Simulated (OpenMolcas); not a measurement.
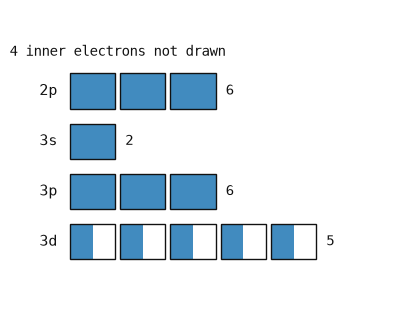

The outer shells of the leading configuration of the lowest level: a box for each of the 2l + 1 orbitals, shaded by the share of the shell that is filled, with the electron count at the right.

Run report: Mn²⁺, multiconfigurational calculation (part 1 of 2)

Mn²⁺, among 6 point charges of −1 e at 1.72 Å, octahedron (Oh), whose field is part of the energies. Computed at this level: state-averaged CASSCF, active space 5 electrons in the shell 3d, basis ANO-RCC-VDZP, DKH2 scalar Hamiltonian, spin-orbit coupling by RASSI with atomic mean-field integrals (OpenMolcas).

**The input**
```
&GATEWAY
Coord
1

Mn 0.0 0.0 0.0
Basis=ANO-RCC-VDZP
Group=XYZ
NoMove
AngMom=0.0 0.0 0.0
AMFI
XField
3 Angstrom 0
1.720000 0.000000 0.000000 -1.000000
0.000000 1.720000 0.000000 -1.000000
0.000000 0.000000 1.720000 -1.000000
&SEWARD
&RASSCF
FileOrb=start.orb
Symmetry=1
Spin=6
nActEl=5 0 0
Inactive=3 6
Ras2=5 0
CIRoot=1 1 1
SDav=1
CIMx=300
Iter=120 100
PrWF=0.3
OrbListing=Nothing
MaxOrb=0
>>> COPY $Project.JobIph JOB001
&RASSCF
FileOrb=start.orb
Symmetry=1
Spin=4
nActEl=5 0 0
Inactive=3 6
Ras2=5 0
CIRoot=24 24 1
SDav=24
CIMx=300
Iter=120 100
PrWF=0.3
OrbListing=Nothing
MaxOrb=0
>>> COPY $Project.JobIph JOB002
&RASSCF
FileOrb=start.orb
Symmetry=1
Spin=2
nActEl=5 0 0
Inactive=3 6
Ras2=5 0
CIRoot=75 75 1
SDav=75
CIMx=300
Iter=120 100
PrWF=0.3
OrbListing=Nothing
MaxOrb=0
>>> COPY $Project.JobIph JOB003
&RASSI
NrOfJobIphs=3 1 24 75
1
1 2 3 4 5 6 7 8 9 10 11 12 13 14 15 16 17 18 19 20 21 22 23 24
1 2 3 4 5 6 7 8 9 10 11 12 13 14 15 16 17 18 19 20 21 22 23 24 25 26 27
28 29 30 31 32 33 34 35 36 37 38 39 40 41 42 43 44 45 46 47 48 49 50 51
52 53 54 55 56 57 58 59 60 61 62 63 64 65 66 67 68 69 70 71 72 73 74 75
IphNames
JOB001
JOB002
JOB003
EJob
SpinOrbit
DIPRint=1.0
SOCoupling=1000.0
Subsets=2
Property=9
'ANGMOM' 1 'ANGMOM' 2 'ANGMOM' 3 'MLTPL  1' 1 'MLTPL  1' 2 'MLTPL  1' 3
'AMFI' 1 'AMFI' 2 'AMFI' 3
SOProperty=3
'ANGMOM' 1 'ANGMOM' 2 'ANGMOM' 3
```

The file start.orb holds starting orbitals from an earlier step. A driver script formed the levels outside the program, from RASSI's spin-orbit matrix and the active-space energies, averaged over the components of each term or state.

Hardware: 1 CPU thread, shared host.

Launched with:
```bash
OMP_NUM_THREADS=1 MOLCAS_MEM=1689 MOLCAS_PROJECT=a pymolcas a.inp > a.log  # once for each step of the input, in one work folder
```

**Log (extracts)**
```
--- SEWARD ---
Basis set label: MN.ANO-RCC...5S4P2D1F.

      Electronic valence basis set:
      ------------------
      Associated Effective Charge  25.000000 au
      Associated Actual Charge     25.000000 au
      Nuclear Model: Point charge

      Shell  nPrim  nBasis  Cartesian Spherical Contaminant
         s      21       5        X
         p      15       4        X
         d      10       2                 X
         f       6       1                 X
                  Relativistic Douglas-Kroll-Hess integrals:
                    - DKH order of Hamiltonian: 2
                    - DKH order of Properties : 0
                  Atomic mean-field integrals
--- RASSCF ---
Wave function specifications:
      -----------------------------

      Number of closed shell electrons          18
      Number of electrons in active shells       5
      Max number of holes in RAS1 space          0
      Max nr of electrons in RAS3 space          0
      Number of inactive orbitals                9
      Number of active orbitals                  5
      Number of secondary orbitals              20
      Spin quantum number                      2.5
      State symmetry                             1
Orbital specifications:
      -----------------------

      Symmetry species                           1   2
                                                ag  au
      Frozen orbitals                            0   0
      Inactive orbitals                          3   6
      Active orbitals                            5   0
      RAS1 orbitals                              0   0
      RAS2 orbitals                              5   0
      RAS3 orbitals                              0   0
      Secondary orbitals                         7  13
      Deleted orbitals                           0   0
      Number of basis functions                 15  19
      Number of CSFs                             1
      Number of root(s) required                 1
      Iter CI   SX   CI       RASSCF       Energy    max ROT     max BLB   max BLB  Level Ln srch  Step   QN
          iter iter root      energy       change     param      element    value   shift minimum  type update
 Nr of preliminary CI iterations:   1
      Total energies have been shifted. Add                -1000.00 au
        1   1    5    1  -160.28475977    0.00E+00  -7.06E-02    6  13 1  1.14E-01*  0.36   0.00    SX    NO
        2   1    6    1  -160.30173698   -1.70E-02* -2.31E-02    4  10 2  8.87E-02*  0.47   0.00    SX    NO
        3   1    5    1  -160.30517555   -3.44E-03*  1.28E-02    5  11 2 -2.88E-02*  0.42   0.00    SX    NO
        4   1    5    1  -160.30581400   -6.38E-04*  5.13E-03    6  12 2  1.63E-02*  0.44   0.00    SX    NO
        5   1    5    1  -160.30595310   -1.39E-04*  1.72E-03    6  12 2 -7.01E-03*  0.43   0.70    QN   YES
        6   1    4    1  -160.30598911   -3.60E-05*  3.98E-04    6  13 1  5.99E-04*  0.43   1.05    QN   YES
        7   1    4    1  -160.30598991   -8.02E-07*  1.95E-04    8  15 1  1.59E-04*  0.43   1.49    LS   YES
        8   1    4    1  -160.30599001   -9.73E-08* -5.05E-05    6  12 2  1.28E-04*  0.43   1.00    QN   YES
        9   1    3    1  -160.30599003   -2.03E-08*  6.29E-06    4  11 1 -9.39E-06   0.43   1.09    QN   YES
       10   1    3    1  -160.30599003   -2.50E-10  -7.88E-07    5  11 2 -3.51E-06   0.43   1.14    QN   YES
      Convergence after 10 iterations
       11   1    3    1  -160.30599003   -1.30E-11  -7.88E-07    6  12 2 -7.09E-07   0.43   1.14    QN   YES
      Natural orbitals and occupation numbers for root  1
      sym 1:   1.000000   1.000000   1.000000   1.000000   1.000000
::    RASSCF root number  1 Total energy:  -1160.30599003
--- RASSCF ---
Wave function specifications:
      -----------------------------

      Number of closed shell electrons          18
      Number of electrons in active shells       5
      Max number of holes in RAS1 space          0
      Max nr of electrons in RAS3 space          0
      Number of inactive orbitals                9
      Number of active orbitals                  5
      Number of secondary orbitals              20
      Spin quantum number                      1.5
      State symmetry                             1
Orbital specifications:
      -----------------------

      Symmetry species                           1   2
                                                ag  au
      Frozen orbitals                            0   0
      Inactive orbitals                          3   6
      Active orbitals                            5   0
      RAS1 orbitals                              0   0
      RAS2 orbitals                              5   0
      RAS3 orbitals                              0   0
      Secondary orbitals                         7  13
      Deleted orbitals                           0   0
      Number of basis functions                 15  19
      Number of CSFs                            24
      Number of root(s) required                24
      Iter CI   SX   CI       RASSCF       Energy    max ROT     max BLB   max BLB  Level Ln srch  Step   QN
          iter iter root      energy       change     param      element    value   shift minimum  type update
 Nr of preliminary CI iterations:   1
      Total energies have been shifted. Add                -1000.00 au
        1   1    3    0  -160.12230038    0.00E+00   1.51E-02    8  15 1 -2.43E-02*  0.42   0.00    SX    NO
        2   1    5    0  -160.12367338   -1.37E-03* -3.18E-03    6  10 2 -2.42E-02*  0.40   0.00    SX    NO
        3   1    5    0  -160.12386475   -1.91E-04* -2.72E-03    6  10 2  5.41E-03*  0.41   0.00    SX    NO
        4   1    5    0  -160.12390121   -3.65E-05*  1.01E-03    6  10 2 -4.45E-03*  0.40   0.00    SX    NO
        5   1    5    0  -160.12390915   -7.94E-06*  3.99E-04    6  10 2  1.71E-03*  0.41   0.68    QN   YES
        6   1    4    0  -160.12391162   -2.47E-06*  2.41E-05    6  10 2 -7.02E-05   0.40   1.02    QN   YES
        7   1    3    0  -160.12391163   -1.11E-08*  7.28E-06    6  10 2 -2.58E-05   0.40   1.35    QN   YES
        8   1    2    0  -160.12391163   -8.81E-10  -2.76E-07    6  13 1  4.87E-07   0.40   1.00    QN   YES
      Convergence after  8 iterations
        9   1    2    0  -160.12391163   -1.59E-12  -2.76E-07    8  15 1  1.46E-07   0.40   1.00    QN   YES
      Natural orbitals and occupation numbers for root  1
      sym 1:   0.204781   1.788621   1.018658   0.904996   1.082943
      Natural orbitals and occupation numbers for root  2
      sym 1:   1.013520   1.115259   0.230979   0.877555   1.762687
      Natural orbitals and occupation numbers for root  3
      sym 1:   1.839162   1.014097   0.954219   1.033968   0.158554
::    RASSCF root number  1 Total energy:  -1160.17855043
::    RASSCF root number  2 Total energy:  -1160.17855043
::    RASSCF root number  3 Total energy:  -1160.17855043
::    RASSCF root number  4 Total energy:  -1160.16639523
::    RASSCF root number  5 Total energy:  -1160.16639523
::    RASSCF root number  6 Total energy:  -1160.16639523
::    RASSCF root number  7 Total energy:  -1160.16252679
::    RASSCF root number  8 Total energy:  -1160.16252679
::    RASSCF root number  9 Total energy:  -1160.16166498
::    RASSCF root number 10 Total energy:  -1160.13386043
::    RASSCF root number 11 Total energy:  -1160.13386043
::    RASSCF root number 12 Total energy:  -1160.13386043
::    RASSCF root number 13 Total energy:  -1160.12607811
::    RASSCF root number 14 Total energy:  -1160.12607811
::    RASSCF root number 15 Total energy:  -1160.12491980
::    RASSCF root number 16 Total energy:  -1160.12491980
::    RASSCF root number 17 Total energy:  -1160.12491980
::    RASSCF root number 18 Total energy:  -1160.06687717
::    RASSCF root number 19 Total energy:  -1160.06687717
::    RASSCF root number 20 Total energy:  -1160.06687717
::    RASSCF root number 21 Total energy:  -1160.05892011
::    RASSCF root number 22 Total energy:  -1160.05475839
::    RASSCF root number 23 Total energy:  -1160.05475839
::    RASSCF root number 24 Total energy:  -1160.05475839
--- RASSCF ---
Wave function specifications:
      -----------------------------

      Number of closed shell electrons          18
      Number of electrons in active shells       5
      Max number of holes in RAS1 space          0
      Max nr of electrons in RAS3 space          0
      Number of inactive orbitals                9
      Number of active orbitals                  5
      Number of secondary orbitals              20
      Spin quantum number                      0.5
      State symmetry                             1
Orbital specifications:
      -----------------------

      Symmetry species                           1   2
                                                ag  au
      Frozen orbitals                            0   0
      Inactive orbitals                          3   6
      Active orbitals                            5   0
      RAS1 orbitals                              0   0
      RAS2 orbitals                              5   0
      RAS3 orbitals                              0   0
      Secondary orbitals                         7  13
      Deleted orbitals                           0   0
      Number of basis functions                 15  19
      Number of CSFs                            75
      Number of root(s) required                75
      Iter CI   SX   CI       RASSCF       Energy    max ROT     max BLB   max BLB  Level Ln srch  Step   QN
          iter iter root      energy       change     param      element    value   shift minimum  type update
 Nr of preliminary CI iterations:   1
      Total energies have been shifted. Add                -1000.00 au
        1   1    4    0  -160.01562235    0.00E+00   8.58E-03    5  12 1 -1.27E-02*  0.40   0.00    SX    NO
        2   1    5    0  -160.01609792   -4.76E-04*  2.17E-03    6  10 2 -1.47E-02*  0.38   0.00    SX    NO
        3   1    5    0  -160.01616827   -7.04E-05* -1.73E-03    6  10 2  3.76E-03*  0.39   0.00    SX    NO
        4   1    5    0  -160.01618308   -1.48E-05* -7.22E-04    6  10 2 -2.95E-03*  0.38   0.00    SX    NO
        5   1    4    0  -160.01618667   -3.59E-06*  2.76E-04    6  10 2  1.25E-03*  0.38   0.66    QN   YES
        6   1    3    0  -160.01618793   -1.27E-06* -1.08E-05    6  10 2 -3.98E-05   0.38   1.01    QN   YES
        7   1    3    0  -160.01618794   -3.18E-09   3.18E-06    6  10 2 -1.36E-05   0.38   1.36    QN   YES
      Convergence after  7 iterations
        8   1    3    0  -160.01618794   -2.55E-10   3.18E-06    6   7 2  1.75E-07   0.38   1.36    QN   YES
      Natural orbitals and occupation numbers for root  1
      sym 1:   0.150184   1.801527   1.029851   1.819895   0.198544
      Natural orbitals and occupation numbers for root  2
      sym 1:   0.171739   1.834090   1.829885   1.003564   0.160722
      Natural orbitals and occupation numbers for root  3
      sym 1:   0.188358   1.827082   1.814964   1.017023   0.152572
::    RASSCF root number  1 Total energy:  -1160.12617155
::    RASSCF root number  2 Total energy:  -1160.12617155
::    RASSCF root number  3 Total energy:  -1160.12617155
::    RASSCF root number  4 Total energy:  -1160.11577086
::    RASSCF root number  5 Total energy:  -1160.11294971
::    RASSCF root number  6 Total energy:  -1160.11294971
::    RASSCF root number  7 Total energy:  -1160.11294971
::    RASSCF root number  8 Total energy:  -1160.11064496
::    RASSCF root number  9 Total energy:  -1160.11064496
::    RASSCF root number 10 Total energy:  -1160.11064496
::    RASSCF root number 11 Total energy:  -1160.10661084
::    RASSCF root number 12 Total energy:  -1160.10661084
::    RASSCF root number 13 Total energy:  -1160.10117507
::    RASSCF root number 14 Total energy:  -1160.08861575
::    RASSCF root number 15 Total energy:  -1160.08861575
::    RASSCF root number 16 Total energy:  -1160.08861575
::    RASSCF root number 17 Total energy:  -1160.08477771
::    RASSCF root number 18 Total energy:  -1160.08477771
::    RASSCF root number 19 Total energy:  -1160.07614562
::    RASSCF root number 20 Total energy:  -1160.07614562
::    RASSCF root number 21 Total energy:  -1160.07614562
::    RASSCF root number 22 Total energy:  -1160.06531854
::    RASSCF root number 23 Total energy:  -1160.06531854
::    RASSCF root number 24 Total energy:  -1160.06531854
::    RASSCF root number 25 Total energy:  -1160.06066806
::    RASSCF root number 26 Total energy:  -1160.05842041
::    RASSCF root number 27 Total energy:  -1160.05842041
::    RASSCF root number 28 Total energy:  -1160.05842041
::    RASSCF root number 29 Total energy:  -1160.05436779
::    RASSCF root number 30 Total energy:  -1160.05436779
```

(Continued in part 2.) Outcome of the run: converged.

Run time: the OpenMolcas run behind this took 25 s of wall time on one thread (processor not recorded).
